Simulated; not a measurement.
## Geometry relaxation, with input and output: SnSe

System: SnSe (Fm-3m, 2 atoms in the cell).
Method: DFT, PBE, plane waves, PAW, no spin polarisation.

The structure derives from an entry of the Crystallography Open Database.

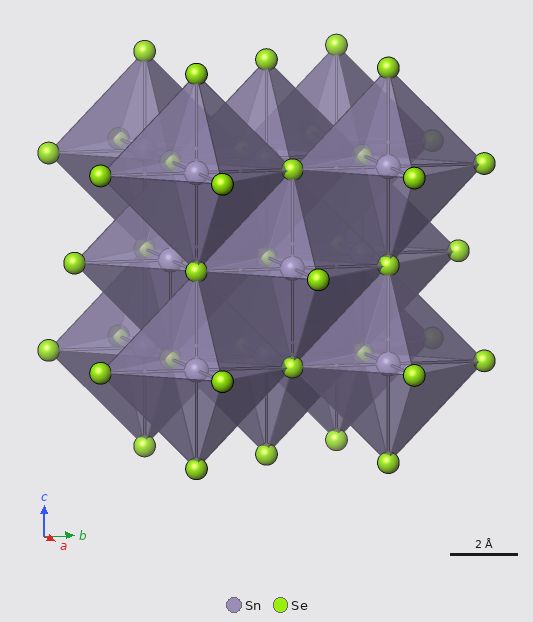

Figure 1. The starting structure (polyhedral view of the cell 4 times as large as that of the calculation, set on its symmetry axes, seen slightly off an axis; polyhedra are completed across the faces of the cell).

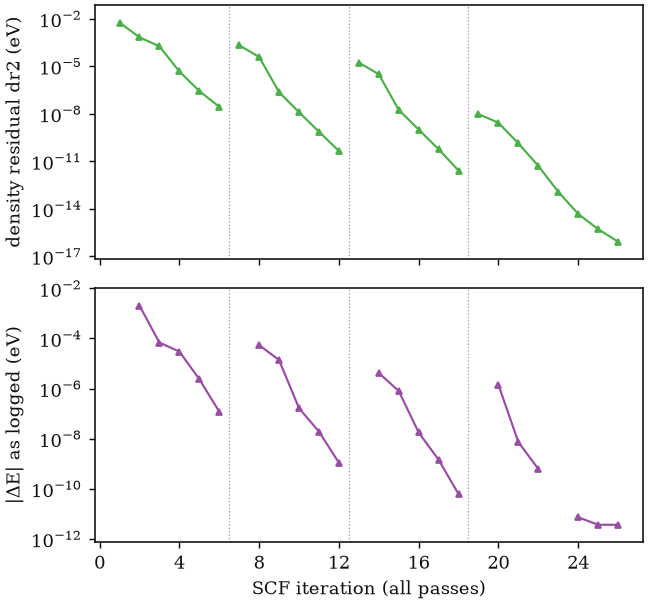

Figure 2. Convergence of the self-consistent field: density residual dr2 and size of the energy change against the SCF iteration. The dotted lines part the SCF passes of the relaxation: geometry steps, rejected trials and re-solves on a re-selected basis. The passes take 6, 6, 6 and 8 iterations.

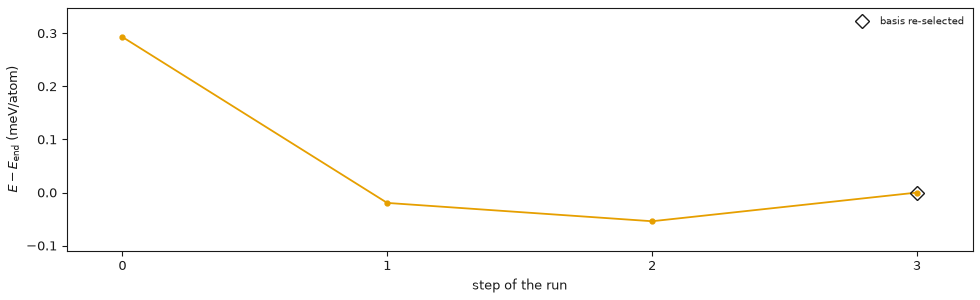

Figure 3. Progress of the relaxation, step by step (the first geometry is step 0 here and step 1 in the log). Over 2 geometry steps the energy falls by 0.3 meV per atom. All forces vanish by symmetry, so only the cell relaxes. Pressure: −0.43 GPa at the start and 0.00 GPa at the end. The atoms keep their places relative to the cell (all moves are under 0.005 Å). A last SCF at the same geometry on a re-selected plane-wave basis shifts the energy by +0.1 meV per atom.

The input that produced these results follows, with the program's output.

**Input file**
```yaml
crystal:
  lattice:
    - [0.0, 3.01, 3.01]
    - [3.01, 0.0, 3.01]
    - [3.01, 3.01, 0.0]
  atoms:
    - { symbol: Sn, position: [0.0, 0.0, 0.0] }
    - { symbol: Se, position: [0.5, 0.5, 0.5] }
basis:
  ecutwfc: 420
kpoints:
  mp_grid: { grid: [4, 4, 4] }
hamiltonian:
  xc: pbe
scf:
  occupations: { method: gaussian, width: 0.02 }
output:
  forces: true
  stress: true
  eigenvalues: true
  write_density: true
  write_potential: true
  elf: true
  volumetric_format: npy
relax:
  adjacent_minimum: "off"
  f_tol: 0.005
  max_steps: 80
  cell: { stress_tol: 0.05 }
```

Run as:
```bash
dft run input.yaml --threads 1 --pin off --max-ram 2560MiB --backend cpu --events-out ev --progress --plain --runs-dir out
```

**Log**
```
Engine: dft, x86_64-unknown-linux-gnu
Pseudopotentials: kind: paw
Pseudopotential: Sn, paw, valence charge 14, recommended cutoff 420 eV (normal), Sn.paw
Pseudopotential: Se, paw, valence charge 16, recommended cutoff 420 eV (normal), Se.paw
Functional definition: PBE
  parameter kappa = 0.804
  parameter beta = 0.06672455060314922
  exchange = pbe_x(kappa = kappa, mu = beta*pi^2/3)
  correlation = pbe_c(beta = beta)
Crystal: 2 atoms, lattice volume = 54.542 Å³
Basis set: ecut = 420 eV, 1067 PW (Γ), exchange–correlation on 60×60×60 points (8 copies of the dense FFT grid, shifted against one another)
Bands: 19, of which v1, the nominal top of the filled ones, is band 15 counted from 1 (14 counted from 0)
Symmetry: 48 space group operations
Space group: Fm-3m (ITA 225), of the structure as read, at distance tolerance 3.8e-5 Å
k-points: 8 of 64
Non-local potential: Sn, projectors of the file, l = 0: 2, l = 1: 2, l = 2: 2, l = 3: 2
Non-local potential: Se, projectors of the file, l = 0: 2, l = 1: 2, l = 2: 3, l = 3: 1
PAW form: soft (Blöchl's): semilocal exchange-correlation on the pseudo side does not see the compensation charge
PAW one-centre angular grid: Sn, 590 points (default); XC on 64 Gauss nodes
PAW one-centre angular grid: Se, 590 points (default); XC on 64 Gauss nodes
Initial density: superposition of atomic densities (neutral atoms: chi_scale 0, normalization atom), corrected by the library's trained network
Initial wavefunctions: pseudopotential atomic-orbital guess
Functional: x = pbe(κ = 0.804, μ = 0.2195149727645171), c = pbe(β = 0.06672455060314922)
SCF iter   1: F=—  HF=-11494.210414 eV  |F-HF|=—  |Δ(HF+E_count)|=         —  Δρ=2.64e-3  dr2=5.82e-3  ethr=1.77e-3  ⟨swp⟩=6.2  Hψ=743  notcnv=0
preconditioner: auto → none  [insulator: Δε(μ)=0.582 eV  Ē_g=17.436 eV  σ=0.020 eV  W_gap=1.00  n_scr=14 (ndim 8)  ℏωp=22.5 eV  f_vac=0.016  D(μ)=0.00/eV (n_scr^D=0)  ε∞_Penn≈2.7]
SCF iter   2: F=—  HF=-11494.208363 eV  |F-HF|=—  |Δ(HF+E_count)|=   2.05e-3  Δρ=1.04e-3  dr2=6.79e-4  ethr=1.94e-5  ⟨swp⟩=2.0  Hψ=286  notcnv=0
SCF iter   3: F=—  HF=-11494.208295 eV  |F-HF|=—  |Δ(HF+E_count)|=   6.85e-5  Δρ=5.89e-4  dr2=1.83e-4  ethr=2.26e-6  ⟨swp⟩=2.0  Hψ=262  notcnv=0
SCF iter   4: F=—  HF=-11494.208325 eV  |F-HF|=—  |Δ(HF+E_count)|=   3.01e-5  Δρ=1.17e-4  dr2=4.74e-6  ethr=6.09e-7  ⟨swp⟩=2.0  Hψ=192  notcnv=0
SCF iter   5: F=—  HF=-11494.208327 eV  |F-HF|=—  |Δ(HF+E_count)|=   2.38e-6  Δρ=2.32e-5  dr2=2.74e-7  ethr=1.58e-8  ⟨swp⟩=2.0  Hψ=272  notcnv=0
SCF iter   6: F=-11494.208327 eV  HF=-11494.208327 eV  |F-HF|=1.37e-8  |Δ(HF+E_count)|=   1.20e-7  Δρ=1.01e-5  dr2=2.78e-8  ethr=3.33e-10  ⟨swp⟩=9.1  Hψ=1191  notcnv=0
SCF 1 converged in 6 iterations: F = -11494.208327 eV  dr2 = 2.78e-8
  Residual-converged pass: ⟨swp⟩=1.0  Hψ=184  notcnv=0  max |occ|·‖R‖ = 7.0e-9 eV (tolerance 1.0e-8 eV)  dr2=2.78e-8  dr2_onsite=3.42e-8  max |Δocc| = 4.1e-100
  greatest PAW one-centre occupation: 1.000 electrons in one spin orbital (limit 2), on the Se atom at site 1 (counted from 0), in its partial waves of l = 2
relax step   1: F+E_penalty+E_count = -11494.20832733 eV  Δ(F+E_penalty+E_count) = +0.000e0 eV  max|allowed force component| = 1.249e-30 eV/Å  Δτ_max = 0.0000 Å  P = -0.427 GPa  Ω = 54.542 Å³  (6 SCF iters, dr2 threshold 1.00e-7 eV, accepted)
Crystal: 2 atoms, lattice volume = 53.896 Å³
Initial density: handed on by an earlier stage of this run
Initial wavefunctions: those handed on with the density
iter 1 solved again at ethr=1.30e-6 eV; its pass at ethr=3.10e-3 eV (dr2=3.89e-4 eV) is discarded
SCF iter   1: F=—  HF=-11494.209020 eV  |F-HF|=—  |Δ(HF+E_count)|=         —  Δρ=4.18e-4  dr2=2.14e-4  ethr=1.30e-6  ⟨swp⟩=2.0  Hψ=868  notcnv=0
preconditioner: auto → none  [insulator: Δε(μ)=0.622 eV  Ē_g=17.498 eV  σ=0.020 eV  W_gap=1.00  n_scr=14 (ndim 8)  ℏωp=22.6 eV  f_vac=0.008  D(μ)=0.00/eV (n_scr^D=0)  ε∞_Penn≈2.7]
SCF iter   2: F=—  HF=-11494.208965 eV  |F-HF|=—  |Δ(HF+E_count)|=   5.44e-5  Δρ=1.82e-4  dr2=3.91e-5  ethr=7.13e-7  ⟨swp⟩=1.8  Hψ=158  notcnv=0
SCF iter   3: F=—  HF=-11494.208952 eV  |F-HF|=—  |Δ(HF+E_count)|=   1.38e-5  Δρ=2.25e-5  dr2=2.33e-7  ethr=1.30e-7  ⟨swp⟩=2.0  Hψ=179  notcnv=0
iter 4 did not close the SCF: its close was put off for the readings that it lacked (scf_convergence_deferred on its scf_iter line)
SCF iter   4: F=-11494.208952 eV  HF=-11494.208952 eV  |F-HF|=1.35e-8  |Δ(HF+E_count)|=   1.65e-7  Δρ=7.29e-6  dr2=1.26e-8  ethr=7.76e-10  ⟨swp⟩=2.0  Hψ=272  notcnv=0
iter 5 did not close the SCF: its close was put off for the readings that it lacked (scf_convergence_deferred on its scf_iter line)
SCF iter   5: F=-11494.208952 eV  HF=-11494.208952 eV  |F-HF|=7.20e-10  |Δ(HF+E_count)|=   1.91e-8  Δρ=1.56e-6  dr2=7.44e-10  ethr=4.22e-11  ⟨swp⟩=2.0  Hψ=272  notcnv=0
SCF iter   6: F=-11494.208952 eV  HF=-11494.208952 eV  |F-HF|=1.46e-11  |Δ(HF+E_count)|=   1.10e-9  Δρ=3.68e-7  dr2=4.51e-11  ethr=2.48e-12  ⟨swp⟩=4.8  Hψ=791  notcnv=0
SCF 2 converged in 6 iterations: F = -11494.208952 eV  dr2 = 4.51e-11
relax step   2: F+E_penalty+E_count = -11494.20895189 eV  Δ(F+E_penalty+E_count) = -6.246e-4 eV  max|allowed force component| = 5.259e-31 eV/Å  Δτ_max = 0.0000 Å  P = +0.170 GPa  Ω = 53.896 Å³  energy of the carried Pulay correction = +9.370e-5 eV  (6 SCF iters, dr2 threshold 2.00e-7 eV, accepted)
Crystal: 2 atoms, lattice volume = 54.078 Å³
iter 1 solved again at ethr=1.03e-7 eV; its pass at ethr=3.10e-3 eV (dr2=3.09e-5 eV) is discarded
SCF iter   1: F=—  HF=-11494.209026 eV  |F-HF|=—  |Δ(HF+E_count)|=         —  Δρ=1.20e-4  dr2=1.74e-5  ethr=1.03e-7  ⟨swp⟩=2.0  Hψ=847  notcnv=0
preconditioner: auto → none  [insulator: Δε(μ)=0.603 eV  Ē_g=17.477 eV  σ=0.020 eV  W_gap=1.00  n_scr=14 (ndim 8)  ℏωp=22.6 eV  f_vac=0.009  D(μ)=0.00/eV (n_scr^D=0)  ε∞_Penn≈2.7]
SCF iter   2: F=—  HF=-11494.209021 eV  |F-HF|=—  |Δ(HF+E_count)|=   4.21e-6  Δρ=5.20e-5  dr2=3.17e-6  ethr=5.81e-8  ⟨swp⟩=1.8  Hψ=158  notcnv=0
iter 3 did not close the SCF: its close was put off for the readings that it lacked (scf_convergence_deferred on its scf_iter line)
SCF iter   3: F=-11494.209021 eV  HF=-11494.209021 eV  |F-HF|=3.38e-9  |Δ(HF+E_count)|=   8.05e-7  Δρ=6.32e-6  dr2=1.78e-8  ethr=1.06e-8  ⟨swp⟩=2.0  Hψ=176  notcnv=0
iter 4 did not close the SCF: its close was put off for the readings that it lacked (scf_convergence_deferred on its scf_iter line)
SCF iter   4: F=-11494.209021 eV  HF=-11494.209021 eV  |F-HF|=9.75e-10  |Δ(HF+E_count)|=   1.77e-8  Δρ=2.02e-6  dr2=1.02e-9  ethr=5.92e-11  ⟨swp⟩=2.1  Hψ=271  notcnv=0
iter 5 did not close the SCF: its close was put off for the readings that it lacked (scf_convergence_deferred on its scf_iter line)
SCF iter   5: F=-11494.209021 eV  HF=-11494.209021 eV  |F-HF|=3.64e-11  |Δ(HF+E_count)|=   1.44e-9  Δρ=4.16e-7  dr2=5.86e-11  ethr=3.40e-12  ⟨swp⟩=2.0  Hψ=272  notcnv=0
SCF iter   6: F=-11494.209021 eV  HF=-11494.209021 eV  |F-HF|=3.64e-12  |Δ(HF+E_count)|=  6.18e-11  Δρ=8.80e-8  dr2=2.60e-12  ethr=1.00e-12  ⟨swp⟩=4.1  Hψ=736  notcnv=0
SCF 3 converged in 6 iterations: F = -11494.209021 eV  dr2 = 2.60e-12
relax step   3: F+E_penalty+E_count = -11494.20902067 eV  Δ(F+E_penalty+E_count) = -6.878e-5 eV  max|allowed force component| = 8.053e-31 eV/Å  Δτ_max = 0.0000 Å  P = -0.002 GPa  Ω = 54.078 Å³  energy of the carried Pulay correction = +6.710e-5 eV  (6 SCF iters, accepted)
Initial wavefunctions: pseudopotential atomic-orbital guess (no wavefunctions were taken with the density)
iter 1 solved again at ethr=1.05e-7 eV; its pass at ethr=3.10e-3 eV (dr2=3.15e-5 eV) is discarded
SCF iter   1: F=—  HF=-11494.208914 eV  |F-HF|=—  |Δ(HF+E_count)|=         —  Δρ=1.08e-5  dr2=9.65e-9  ethr=1.05e-7  ⟨swp⟩=3.1  Hψ=1157  notcnv=0
eigensolver tolerance schedule: the retry pair's looser diagonalisation over-reported the residual by 3263.31 of it (diagonalisation noise at 0.12 of the residual, at the tolerance the schedule requests for it); recorded, not acted on — ethr = c·dr2/N_el stays at c = 1.0e-1
preconditioner: auto → none  [insulator: Δε(μ)=0.604 eV  Ē_g=17.479 eV  σ=0.020 eV  W_gap=1.00  n_scr=14 (ndim 8)  ℏωp=22.6 eV  f_vac=0.006  D(μ)=0.00/eV (n_scr^D=0)  ε∞_Penn≈2.7]
SCF iter   2: F=—  HF=-11494.208913 eV  |F-HF|=—  |Δ(HF+E_count)|=   1.42e-6  Δρ=5.32e-6  dr2=2.73e-9  ethr=3.22e-11  ⟨swp⟩=2.6  Hψ=287  notcnv=0
SCF iter   3: F=—  HF=-11494.208913 eV  |F-HF|=—  |Δ(HF+E_count)|=   7.31e-9  Δρ=1.32e-6  dr2=1.36e-10  ethr=9.11e-12  ⟨swp⟩=2.0  Hψ=191  notcnv=0
iter 4 did not close the SCF: its close was put off for the readings that it lacked (scf_convergence_deferred on its scf_iter line)
SCF iter   4: F=-11494.208913 eV  HF=-11494.208913 eV  |F-HF|=1.09e-11  |Δ(HF+E_count)|=  6.17e-10  Δρ=1.55e-7  dr2=5.10e-12  ethr=1.00e-12  ⟨swp⟩=2.0  Hψ=232  notcnv=0
iter 5 did not close the SCF: its close was put off for the readings that it lacked (scf_convergence_deferred on its scf_iter line)
SCF iter   5: F=-11494.208913 eV  HF=-11494.208913 eV  |F-HF|=7.28e-12  |Δ(HF+E_count)|=    0.00e0  Δρ=1.70e-8  dr2=1.20e-13  ethr=1.00e-12  ⟨swp⟩=1.0  Hψ=152  notcnv=0
iter 6 did not close the SCF: its close was put off for the readings that it lacked (scf_convergence_deferred on its scf_iter line)
SCF iter   6: F=-11494.208913 eV  HF=-11494.208913 eV  |F-HF|=0.00e0  |Δ(HF+E_count)|=  7.28e-12  Δρ=3.95e-9  dr2=4.74e-15  ethr=1.00e-12  ⟨swp⟩=1.0  Hψ=152  notcnv=0
iter 7 did not close the SCF: its close was put off for the readings that it lacked (scf_convergence_deferred on its scf_iter line)
SCF iter   7: F=-11494.208913 eV  HF=-11494.208913 eV  |F-HF|=3.64e-12  |Δ(HF+E_count)|=  3.64e-12  Δρ=1.26e-9  dr2=5.22e-16  ethr=1.00e-12  ⟨swp⟩=1.0  Hψ=152  notcnv=0
SCF iter   8: F=-11494.208913 eV  HF=-11494.208913 eV  |F-HF|=3.64e-12  |Δ(HF+E_count)|=  3.64e-12  Δρ=4.17e-10  dr2=8.35e-17  ethr=1.00e-12  ⟨swp⟩=2.1  Hψ=456  notcnv=0
SCF 4 converged in 8 iterations: F = -11494.208913 eV  dr2 = 8.35e-17
relax step   4: F+E_penalty+E_count = -11494.20891261 eV  Δ(F+E_penalty+E_count) = +1.081e-4 eV  max|allowed force component| = 1.200e-30 eV/Å  Δτ_max = 0.0000 Å  P = -0.002 GPa  Ω = 54.078 Å³  stress off target by 2.28e-3 GPa  SCF on the basis re-selected at this cell (its energy is not comparable with the rows above)  (8 SCF iters)
basis re-selected at this cell: Δ(F+E_penalty+E_count) = +1.081e-4 eV, ΔP = +0.000 GPa vs the last step (what re-selecting the basis moved, of the pressure what is left beyond the Pulay correction that the steps carried, after the strain that the cell walked since its last selection, with what the two solves' SCF thresholds leave and, on support functions, any second-order correction that the steps lacked; it is no measure of the basis error at this ecutwfc). This SCF's stress stands 2.28e-3 GPa from its target on what of the cell is left free (relax.cell.stress_tol is 5.00e-2 GPa) and its largest allowed force component is 1.20e-30 eV/Å (relax.f_tol is 5.00e-3 eV/Å): within both
SCF converged after 8 iterations
Free energy (F): -11494.208913 eV
Harris-Foulkes:  -11494.208913 eV  (|F-HF|=3.64e-12)
Internal energy: -11494.208913 eV  (E = F + TS)
E sigma→0 (E₀):  -11494.208913 eV
Fermi energy:    9.466292 eV
--- Per-component energies (eV) ---
  E_band       = -475.302432
  E_kinetic    = 302.699208
  E_local      = -3307.567588  (includes V_loc(G=0)·N_el)
  E_nonlocal   = -628.273417
  E_hartree    = 1742.008104
  E_xc         = -487.226482
  E_vxc        = -194.433873  (∫ρ·V_xc dr)
  E_paw        = -6044.736623  (= ΣΔE_a)
  E_vpaw       = -131.742358  (= ΣTr[D̂ρ^β])
  E_aug_tail   = -0.000613  (compensation charges beyond the density's cutoff)
  E_ewald      = -3071.111503
  E_smearing   = -0.000000  (= −TS)
  E_closure    = -0.000000  (closes the sum)
  Σ components = -11494.208913   (vs F -11494.208913, Δ=0.00e0)
--- Forces (eV/Å), atoms counted from 1 ---
  atom   1  Sn    -0.00000000     0.00000000    -0.00000000
  atom   2  Se     0.00000000    -0.00000000     0.00000000
  max |Σ_I F_I| component: 1.81e-30 eV/Å
--- Stress (GPa, compression-positive) ---
       -0.002281      -0.000000      -0.000000
       -0.000000      -0.002281       0.000000
       -0.000000      -0.000000      -0.002281
  P = ⅓ Tr σ = -0.0023 GPa (-0.023 kbar)
--- Band table (eV; the first three rows and the last of 8) ---
  k-point 0: bands = ["-38.6112", "-38.6112", "-38.6094", "-38.6094", "-38.6094", "-12.4483", "-12.4483", "-12.4483", "-12.4480", "-12.4480", "-4.7858", "4.1252", "6.9358", "6.9358", "6.9358", "13.5320", "13.5320", "13.5320", "15.0429"]
  k-point 1: bands = ["-38.6111", "-38.6111", "-38.6093", "-38.6093", "-38.6093", "-12.4523", "-12.4523", "-12.4470", "-12.4417", "-12.4417", "-4.3803", "2.4250", "7.0210", "7.0210", "8.1810", "11.3396", "11.6308", "11.6308", "15.3254"]
  k-point 2: bands = ["-38.6111", "-38.6111", "-38.6093", "-38.6093", "-38.6093", "-12.4565", "-12.4565", "-12.4458", "-12.4350", "-12.4350", "-3.8484", "1.0896", "7.1781", "7.1781", "9.1642", "9.7684", "10.4344", "10.4344", "17.4203"]
  k-point 7: bands = ["-38.6112", "-38.6111", "-38.6093", "-38.6093", "-38.6092", "-12.4684", "-12.4471", "-12.4429", "-12.4429", "-12.4303", "-3.5386", "2.2527", "4.4111", "4.4111", "8.3436", "10.6842", "13.9408", "13.9408", "16.4335"]
--- Relaxed structure (3 steps of the walk, 3 accepted, 1 SCFs on fresh bases) ---
  F+E_penalty+E_count = -11494.20891261 eV   max|allowed force component| = 1.200e-30 eV/Å   (the final SCF, on the basis selected at the relaxed cell)
  cell:  # Å, volume = 54.0782 Å³
    - [-1.6559959106910663e-34, 3.001448111778578, 3.001448111778578]
    - [3.001448111778578, 3.757836874260498e-34, 3.001448111778578]
    - [3.001448111778578, 3.001448111778578, -6.369215041119491e-36]
  atoms:
    - { symbol: Sn, position: [2.9992679781798503e-36, -1.8328859866662246e-36, -5.1654059624192425e-36] }
    - { symbol: Se, position: [0.5, 0.5, 0.5] }
```

**Trajectory as extended XYZ (Å, eV, eV/Å), 4 frames, from step=1 to step=4**
```
2
Lattice="0.0000 3.0100 3.0100 3.0100 0.0000 3.0100 3.0100 3.0100 0.0000" Properties=species:S:1:pos:R:3:forces:R:3 step=1 energy=-11494.20833 pressure_GPa=-0.43
Sn    0.0000    0.0000    0.0000    0.0000   0.0000   0.0000
Se    3.0100    3.0100    3.0100    0.0000   0.0000   0.0000
2
Lattice="0.0000 2.9981 2.9981 2.9981 0.0000 2.9981 2.9981 2.9981 0.0000" Properties=species:S:1:pos:R:3:forces:R:3 step=2 energy=-11494.20895 pressure_GPa=0.17
Sn    0.0000    0.0000    0.0000    0.0000   0.0000   0.0000
Se    2.9981    2.9981    2.9981    0.0000   0.0000   0.0000
2
Lattice="0.0000 3.0014 3.0014 3.0014 0.0000 3.0014 3.0014 3.0014 0.0000" Properties=species:S:1:pos:R:3:forces:R:3 step=3 energy=-11494.20902 pressure_GPa=-0.00
Sn    0.0000    0.0000    0.0000    0.0000   0.0000   0.0000
Se    3.0014    3.0014    3.0014    0.0000   0.0000   0.0000
2
Lattice="0.0000 3.0014 3.0014 3.0014 0.0000 3.0014 3.0014 3.0014 0.0000" Properties=species:S:1:pos:R:3:forces:R:3 step=4 energy=-11494.20891 pressure_GPa=-0.00
Sn    0.0000    0.0000    0.0000    0.0000   0.0000   0.0000
Se    3.0014    3.0014    3.0014    0.0000   0.0000   0.0000
```

**Summary**

| quantity | value |
| --- | --- |
| outcome | converged |
| space group (tolerance 0.01 Å) | Fm-3m (225) |
| electrons treated | 30 |
| free energy | −11494.2089 eV |
| Fermi energy | 9.466 eV |
| gap on the k-point mesh | 0.60 eV |
| pressure | 0.00 GPa |
| final volume | 54.08 Å³ |
| largest force (length of the vector) at the end | under 0.001 eV/Å |
| final cell | a = 4.245 Å, b = 4.245 Å, c = 4.245 Å, α = 60.00°, β = 60.00°, γ = 60.00° |
| hardware | 1 thread of Intel Xeon @ 2.50GHz (Skylake/Cascade Lake), 16 GiB of memory available, shared host |
| wall time | 3.8 s |
| peak memory | 0.38 GiB |

**Notes**

These settings are looser than, or depart from, a standard set-up, so the numbers are not reference values for this system.
